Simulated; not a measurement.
# How the atoms sit in Nb₅Te₄

Nb₅Te₄ in the tetragonal space group I4/m; a = 10.368 Å and c = 3.723 Å. This is the relaxed structure, by r²SCAN.

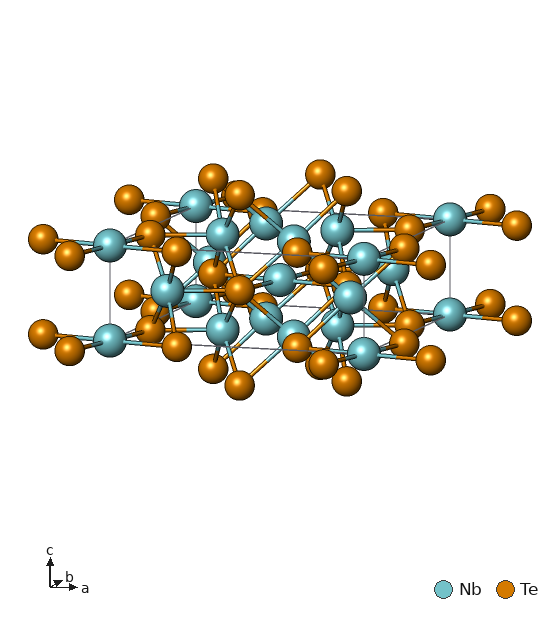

Thin lines mark the conventional cell. Atoms beyond the cell are drawn where they complete the neighbours of those inside.

Of the 10 Nb atoms in the cell, 2 have four Te neighbours, 3.02 Å away, in a flat square. The other 8 have five Te neighbours, 2.80–2.85 Å away, at the corners of a square pyramid. Each Te is bound to six Nb. The bonds link all atoms into one three-dimensional net.

The conventional cell holds 2 formula units in 400.2 Å³, which makes a density of 8.09 g/cm³. Whether Nb₅Te₄ takes this structure at room conditions isn't tested here.

The run (cell relaxation, r2SCAN, Nb5Te4, 9 atoms, k-mesh 11×11×11, cutoff 500 eV) took 8.6 min on 4 threads of Arm Neoverse V2, shared host.
